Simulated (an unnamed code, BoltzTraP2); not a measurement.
# Sr2HN: band edges, effective masses and transport, part 2 of 4

Wanted: the gap, valleys, effective masses and constant-relaxation-time transport of Sr2HN.

unnamed code; DFT PBEsol, scalar-relativistic, plane waves, PAW.

So far, gap on the ground-state mesh (eV): step 2 (a first look on a coarse mesh) 1.75; step 3 (relaxing cell and atoms, k-mesh 9×9×9, smearing width 0.02 eV) 1.85. The relaxed cell has a = 3.766, c = 18.730 Å (conventional setting).

## (4) Tighter thresholds

The runs that follow take small differences, which need a base closer to rest than an ordinary relaxation gives.

Input file input.yaml:

```yaml
crystal:
  lattice:
    - [1.8830673143, 1.0871894208, 6.2433252622]
    - [-1.8830673143, 1.0871894208, 6.2433252622]
    - [0.0, -2.1743788416, 6.2433252622]
  atoms:
    - { symbol: Sr, position: [0.7609611594, 0.7609611594, 0.7609611594] }
    - { symbol: Sr, position: [0.2390388406, 0.2390388406, 0.2390388406] }
    - { symbol: H, position: [1.0, 0.0, 0.0] }
    - { symbol: "N", position: [0.5, 0.5, 0.5] }
kpoints:
  mp_grid: { grid: [9, 9, 9] }
hamiltonian:
  xc: pbesol
scf:
  occupations: { method: fixed }
output:
  forces: true
  stress: true
  eigenvalues: true
relax:
  adjacent_minimum: "off"
  f_tol: 0.001
  max_steps: 60
  cell: { stress_tol: 0.01 }
```

Run with:

```
$ dft run input.yaml --threads 2 --pin off --max-ram 5120MiB --backend cpu --events-out ev --progress --plain --runs-dir out
```

Numbers of over 12 decimals in the logs are rounded to 6 here.

The log of the run:

```text
[...]
Crystal: 4 atoms, lattice volume = 76.690 Å³
Basis set: ecut = 420 eV, 1497 PW (Γ), FFT grids on a1−a3, a2−a3, a3, exchange–correlation on 54×54×90 points (8 copies of the dense FFT grid, shifted against one another)
Bands: 17, of which v1, the nominal top of the filled ones, is band 13 counted from 1 (12 counted from 0)
Symmetry: 12 space group operations
[...]
cell:  # Å, volume = 76.6899 Å³
    - [1.883067, 1.087189, 6.2433252622]
    - [-1.883067, 1.087189, 6.2433252622]
    - [0.0, -2.174379, 6.2433252622]
  atoms:
    - { symbol: Sr, position: [0.760961, 0.760961, 0.7609611594] }
    - { symbol: Sr, position: [0.2390388406, 0.2390388406, 0.2390388406] }
    - { symbol: H, position: [1.0, 5.551115123125783e-17, 0.0] }
    - { symbol: N, position: [0.5, 0.5, 0.5] }
[key lines of the parts left out:]
SCF converged after 7 iterations
Free energy (F): -7381.292606 eV
Fermi energy:    7.101892 eV
P = ⅓ Tr σ = 0.0017 GPa (0.017 kbar)
```

Elapsed: 6.4 s, on 2 threads of Arm Neoverse V2, shared host; peak memory 0.39 GiB; 13 s of CPU time.

Little changed from the start: no atom moved by 0.005 Å and no cell edge by 0.1 %.

Numbers from this step:

```yaml
pressure: 0.001685 GPa
```

## (5) Band mesh and path

A mesh of 18×18×18 points at fixed density shows where the extrema lie and feeds the interpolation.

input.yaml, the sections that differ from step 4:

```yaml
kpoints:
  mp_grid: { grid: [9, 9, 9] }
  band_path:
    path:
      - [[0.0, 0.0, 0.0], [0.5, 0.5, 0.5], [0.8131177, 0.1868823, 0.5]]
      - [[0.5, -0.1868823, 0.1868823], [0.5, 0.0, 0.0], [0.0, 0.0, 0.0], [0.34344115, -0.34344115, 0.0]]
      - [[0.65655885, 0.0, 0.34344115], [0.5, 0.0, 0.5], [0.0, 0.0, 0.0]]
    npoints: 8
scf:
  occupations: { method: gaussian, width: 0.01 }
  n_extra_bands: 10
output:
  eigenvalues: true
  boltztrap: { nscf_kmesh: [18, 18, 18] }
checkpoint:
  read: start.run
  write: ck
  compress: false
  write_wavefunctions: false
  write_every: 100000
# crystal, hamiltonian: as in step 4
# relax: removed
```

The log of the run:

```text
Warning: checkpoint.read: basis.xc_grid differs: saved 2, current 1 (points along each axis for each point of the dense box; where the key is left out runs that use forces, runs that use the stress, dielectric runs by a finite field, finite-displacement phonons, runs of phonons.displacement_patterns under a GGA or a meta-GGA, phonons by method: dfpt, dielectric runs by the response, runs on support functions, runs on [...]
[...]
Crystal: 4 atoms, lattice volume = 76.690 Å³
Basis set: ecut = 420 eV, 1497 PW (Γ), FFT grids on a1−a3, a2−a3, a3
Bands: 23, of which v1, the nominal top of the filled ones, is band 13 counted from 1 (12 counted from 0)
Symmetry: 12 space group operations
[...]
k-points: 85 of 729
[...]
SCF iter   6: F=-7381.292610 eV  HF=-7381.292610 eV  |F-HF|=2.64e-11  |Δ(HF+E_count)|=  8.19e-12  Δρ=2.38e-7  dr2=4.64e-11  ethr=1.00e-12  ⟨swp⟩=1.0  Hψ=4250  notcnv=0
SCF 1 converged in 6 iterations: F = -7381.292610 eV  dr2 = 4.64e-11
[...]
NSCF: frozen V_eff on 59 k-points
[...]
SCF converged after 6 iterations
Free energy (F): -7381.292610 eV
[...]
Internal energy: -7381.292610 eV  (E = F + TS)
E sigma→0 (E₀):  -7381.292610 eV
Fermi energy:    8.026178 eV
[...]
--- Band table (eV; the first three rows and the last of 85) ---
  k-point 0: bands = [... 9 lower, 3.5963, 5.4897, 6.8547, 6.8547, 11.5108, 11.7820, 11.8394, 11.8394, ... 6 higher]
  k-point 1: bands = [... 9 lower, 3.6161, 5.6880, 6.8834, 6.8945, 10.9438, 11.5178, 11.9411, 11.9578, ... 6 higher]
  k-point 2: bands = [... 9 lower, 3.7891, 6.0966, 6.8335, 6.9781, 10.2888, 10.4940, 11.7989, 12.2042, ... 6 higher]
  k-point 84: bands = [... 9 lower, 3.4716, 6.4533, 6.7004, 6.9186, 9.6765, 10.7533, 11.9990, 12.2654, ... 6 higher]
```

The job ended after 18 s (2 threads; peak memory 0.65 GiB; 35 s of CPU time).

Electronic bands along the path, in eV, zero at the Fermi level of the run; v1 is the highest filled band, c1 the lowest empty one:

```
     point     v4     v3     v2     v1    c1    c2    c3    c4
         Γ  -4.43  -2.54  -1.17  -1.17  3.48  3.76  3.81  3.81
         T  -4.70  -1.61  -1.14  -1.14  1.25  3.88  4.01  4.01
        H2  -3.41  -1.48  -1.34  -1.01  1.44  1.76  3.04  3.76
jump to H0  -3.41  -1.48  -1.34  -1.01  1.44  1.76  3.04  3.76
         L  -3.55  -1.83  -1.02  -0.95  0.83  1.93  3.75  4.69
         Γ  -4.43  -2.54  -1.17  -1.17  3.48  3.76  3.81  3.81
        S0  -3.39  -1.48  -1.33  -1.03  1.39  1.84  2.98  3.83
jump to S2  -3.39  -1.48  -1.33  -1.03  1.39  1.84  2.98  3.83
         F  -3.43  -2.31  -1.01  -1.00  1.12  1.73  3.79  4.84
         Γ  -4.43  -2.54  -1.17  -1.17  3.48  3.76  3.81  3.81
```

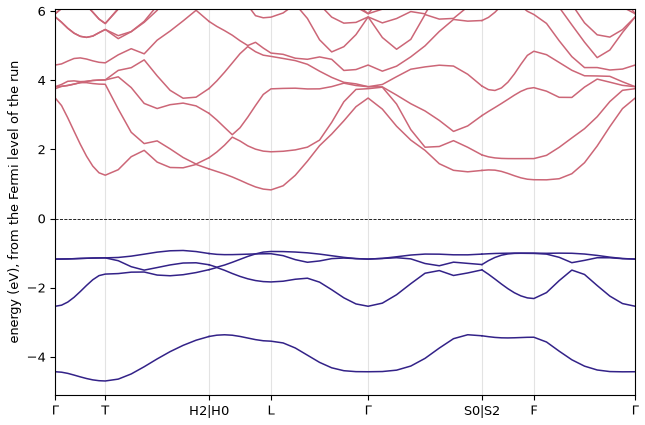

Electronic bands along the path; lines of filled and empty bands in two colours.

The path shows an indirect gap of 1.75 eV (valence top between T and H2, conduction bottom at L). The least direct gap is 1.78 eV.

## (6) Locating the extrema

An extremum need not lie on a mesh point. Small steps around each candidate give slope and curvature, and a Newton step moves towards the true extremum.

input.yaml, the sections that differ from step 5:

```yaml
kpoints:
  mp_grid: { grid: [9, 9, 9] }
output:
  eigenvalues: true
  eigenstates:
    kpoints:
      - [0.277777778, -0.5, -0.277777778]
      - [0.294056626, -0.516278848, -0.277777778]
      - [0.287176375, -0.490601403, -0.296574972]
      - [0.331750432, -0.446027345, -0.223805123]
      - [0.295934473, -0.504865072, -0.291069401]
      - [0.28264285, -0.518156695, -0.264486154]
      - [0.327453091, -0.473346454, -0.239613348]
      - [0.251124231, -0.549675314, -0.315942208]
      - [0.32258802, -0.455189758, -0.252904971]
      - [0.24625916, -0.531518618, -0.329233831]
      - [0.26149893, -0.483721152, -0.277777778]
      - [0.268379181, -0.509398597, -0.258980583]
      - [0.223805123, -0.553972655, -0.331750432]
      - [0.259621082, -0.495134928, -0.264486154]
      - [0.272912706, -0.481843305, -0.291069401]
      - [0.228102464, -0.526653546, -0.315942208]
      - [0.304431324, -0.450324686, -0.239613348]
      - [0.232967536, -0.544810242, -0.302650584]
      - [0.309296396, -0.468481382, -0.226321724]
# crystal, hamiltonian, scf, checkpoint: as in step 5
```

The log of the run:

```text
[...]
Crystal: 4 atoms, lattice volume = 76.690 Å³
Basis set: ecut = 420 eV, 1497 PW (Γ), FFT grids on a1−a3, a2−a3, a3
Bands: 23, of which v1, the nominal top of the filled ones, is band 13 counted from 1 (12 counted from 0)
Symmetry: 12 space group operations
[...]
k-points: 85 of 729
[...]
SCF iter   6: F=-7381.292610 eV  HF=-7381.292610 eV  |F-HF|=2.64e-11  |Δ(HF+E_count)|=  8.19e-12  Δρ=2.38e-7  dr2=4.64e-11  ethr=1.00e-12  ⟨swp⟩=1.0  Hψ=4250  notcnv=0
SCF 1 converged in 6 iterations: F = -7381.292610 eV  dr2 = 4.64e-11
[...]
SCF converged after 6 iterations
Free energy (F): -7381.292610 eV
[...]
Internal energy: -7381.292610 eV  (E = F + TS)
E sigma→0 (E₀):  -7381.292610 eV
Fermi energy:    8.026178 eV
[...]
--- Band table (eV; the first three rows and the last of 85) ---
  k-point 0: bands = [... 9 lower, 3.5963, 5.4897, 6.8547, 6.8547, 11.5108, 11.7820, 11.8394, 11.8394, ... 6 higher]
  k-point 1: bands = [... 9 lower, 3.6161, 5.6880, 6.8834, 6.8945, 10.9438, 11.5178, 11.9411, 11.9578, ... 6 higher]
  k-point 2: bands = [... 9 lower, 3.7891, 6.0966, 6.8335, 6.9781, 10.2888, 10.4940, 11.7989, 12.2042, ... 6 higher]
  k-point 84: bands = [... 9 lower, 3.4716, 6.4533, 6.7004, 6.9186, 9.6765, 10.7533, 11.9990, 12.2654, ... 6 higher]
```

Wall time 3.7 s (2 threads); peak memory 0.38 GiB; 7.1 s of CPU time.

## (7) Locating the extrema

input.yaml, the sections that differ from step 6:

```yaml
output:
  eigenvalues: true
  eigenstates:
    kpoints:
      - [0.274782461, -0.5, -0.274782461]
      - [0.280208743, -0.505426283, -0.274782461]
      - [0.277915327, -0.496867134, -0.281048192]
      - [0.292773346, -0.482009115, -0.256791576]
      - [0.280834693, -0.501621691, -0.279213002]
      - [0.276404152, -0.506052232, -0.27035192]
      - [0.291340899, -0.491115485, -0.262060984]
      - [0.265897945, -0.516558438, -0.287503938]
      - [0.289719208, -0.485063253, -0.266491525]
      - [0.264276255, -0.510506206, -0.291934479]
      - [0.269356178, -0.494573717, -0.274782461]
      - [0.271649595, -0.503132866, -0.268516729]
      - [0.256791576, -0.517990885, -0.292773346]
      - [0.268730229, -0.498378309, -0.27035192]
      - [0.27316077, -0.493947768, -0.279213002]
      - [0.258224023, -0.508884515, -0.287503938]
      - [0.283666976, -0.483441562, -0.262060984]
      - [0.259845714, -0.514936747, -0.283073396]
      - [0.285288667, -0.489493794, -0.257630443]
# crystal, kpoints, hamiltonian, scf, checkpoint: as in step 6
```

The log of the run:

```text
[...]
Crystal: 4 atoms, lattice volume = 76.690 Å³
Basis set: ecut = 420 eV, 1497 PW (Γ), FFT grids on a1−a3, a2−a3, a3
Bands: 23, of which v1, the nominal top of the filled ones, is band 13 counted from 1 (12 counted from 0)
Symmetry: 12 space group operations
[...]
k-points: 85 of 729
[...]
--- Band table (eV; the first three rows and the last of 85) ---
  k-point 0: bands = [... 9 lower, 3.5963, 5.4897, 6.8547, 6.8547, 11.5108, 11.7820, 11.8394, 11.8394, ... 6 higher]
  k-point 1: bands = [... 9 lower, 3.6161, 5.6880, 6.8834, 6.8945, 10.9438, 11.5178, 11.9411, 11.9578, ... 6 higher]
  k-point 2: bands = [... 9 lower, 3.7891, 6.0966, 6.8335, 6.9781, 10.2888, 10.4940, 11.7989, 12.2042, ... 6 higher]
  k-point 84: bands = [... 9 lower, 3.4716, 6.4533, 6.7004, 6.9186, 9.6765, 10.7533, 11.9990, 12.2654, ... 6 higher]
[key lines of the parts left out:]
SCF converged after 6 iterations
Free energy (F): -7381.292610 eV
Fermi energy:    8.026178 eV
```

Wall time 3.7 s (2 threads); peak memory 0.38 GiB; 7.1 s of CPU time.

## (8) Curvature at the band edges

Central differences along 13 directions give the curvature at each extremum. Two step lengths are used, which the caption names.

input.yaml, the sections that differ from step 7:

```yaml
output:
  eigenvalues: true
  eigenstates:
    kpoints:
      - [0.0, 0.0, -0.5]
      - [0.002397596, -0.002397596, -0.5]
      - [0.001384253, 0.001384253, -0.502768505]
      - [0.007949249, 0.007949249, -0.492050751]
      - [0.002674171, -0.000716542, -0.501957629]
      - [0.000716542, -0.002674171, -0.498042371]
      - [0.007316324, 0.003925611, -0.494379032]
      - [-0.003925611, -0.007316324, -0.505620968]
      [... 204 more points cut here ...]
# crystal, kpoints, hamiltonian, scf, checkpoint: as in step 7
```

The log of the run:

```text
[...]
Crystal: 4 atoms, lattice volume = 76.690 Å³
Basis set: ecut = 420 eV, 1497 PW (Γ), FFT grids on a1−a3, a2−a3, a3
Bands: 23, of which v1, the nominal top of the filled ones, is band 13 counted from 1 (12 counted from 0)
Symmetry: 12 space group operations
[...]
k-points: 85 of 729
[...]
SCF iter   6: F=-7381.292610 eV  HF=-7381.292610 eV  |F-HF|=2.64e-11  |Δ(HF+E_count)|=  8.19e-12  Δρ=2.38e-7  dr2=4.64e-11  ethr=1.00e-12  ⟨swp⟩=1.0  Hψ=4250  notcnv=0
SCF 1 converged in 6 iterations: F = -7381.292610 eV  dr2 = 4.64e-11
[...]
SCF converged after 6 iterations
Free energy (F): -7381.292610 eV
[...]
Internal energy: -7381.292610 eV  (E = F + TS)
E sigma→0 (E₀):  -7381.292610 eV
Fermi energy:    8.026178 eV
[...]
--- Band table (eV; the first three rows and the last of 85) ---
  k-point 0: bands = [... 9 lower, 3.5963, 5.4897, 6.8547, 6.8547, 11.5108, 11.7820, 11.8394, 11.8394, ... 6 higher]
  k-point 1: bands = [... 9 lower, 3.6161, 5.6880, 6.8834, 6.8945, 10.9438, 11.5178, 11.9411, 11.9578, ... 6 higher]
  k-point 2: bands = [... 9 lower, 3.7891, 6.0966, 6.8335, 6.9781, 10.2888, 10.4940, 11.7989, 12.2042, ... 6 higher]
  k-point 84: bands = [... 9 lower, 3.4716, 6.4533, 6.7004, 6.9186, 9.6765, 10.7533, 11.9990, 12.2654, ... 6 higher]
```

It took 8.5 s on 2 threads; peak memory 0.41 GiB; 17 s of CPU time.

This step gave:

```
gap                             : 1.751 eV
least direct gap at the extrema : 1.781 eV
```

Principal masses from central differences at 0.008 and 0.03 1/Å; none where several bands meet, where no mass tensor could be fitted or where the gap at the point is too small for a parabola. Band extrema:

| band | point | k1 | k2 | k3 | valleys in the zone | degeneracy | E - E_VBM (eV) | direct gap there (eV) | m1 (m_e) | m2 (m_e) | m3 (m_e) | DOS mass of one valley (m_e) | conductivity mass (m_e) | non-parabolicity (1/eV) |
| --- | --- | --- | --- | --- | --- | --- | --- | --- | --- | --- | --- | --- | --- | --- |
| conduction | L | 0 | 0 | -0.5 | 3 | 1 | 1.751 | 1.781 | 0.401 | 0.757 | 1 | 0.673 | 0.624 | - |
| conduction | T | -0.5 | -0.5 | -0.5 | 1 | 1 | 2.175 | 2.391 | 0.213 | 0.383 | 0.384 | 0.315 | 0.303 | - |
| valence | (0.27,0.5,0.73) | 0.2748 | -0.5 | -0.2748 | 6 | 1 | 0 | 2.381 | 3.36 | 3.74 | 4.53 | 3.85 | 3.82 | - |
| valence | L | 0 | 0 | -0.5 | 3 | 1 | -0.0302 | 1.781 | 1.24 | 7.13 | 19.1 | 5.53 | 3 | - |

Cartesian directions of the cell. Directional masses, by row:

```
      band            point  branch from the edge  offset from the edge (eV)  m along 100 (m_e)  m along 010 (m_e)  m along 001 (m_e)  m along 110 (m_e)  m along 101 (m_e)  m along 011 (m_e)  m along 111 (m_e)
conduction                L                     1                          0               1.01              0.423               0.69              0.595              0.817               0.44              0.541
conduction                T                     1                          0              0.384              0.383              0.213              0.383              0.274              0.274              0.303
   valence  (0.27,0.5,0.73)                     1                          0               3.67               3.45               4.55               3.37                  4               3.89                3.7
   valence                L                     1                          0               1.22               14.1               7.57               2.36               2.13                7.7                2.9
   valence                L                     2                     0.0652               16.9              0.893                  -               1.66                  -               1.88               2.63
```

The refined gap is 1.751 eV, 98 meV under the value on the ground-state mesh, which misses an extremum.

(Continued in part 3 of 4.)

[Launcher and loader lines and one remark on files are left out of these logs.]

[Logs are printed without paths, hosts, clocks, repeated set-up lines and the standing remarks that a program may print on its own settings, such as how far it seeks lower states.]

[Hosts, paths, dates, database ids (printed as entryN), source tags and the programs' standing remarks are cut or masked in the printed files.]
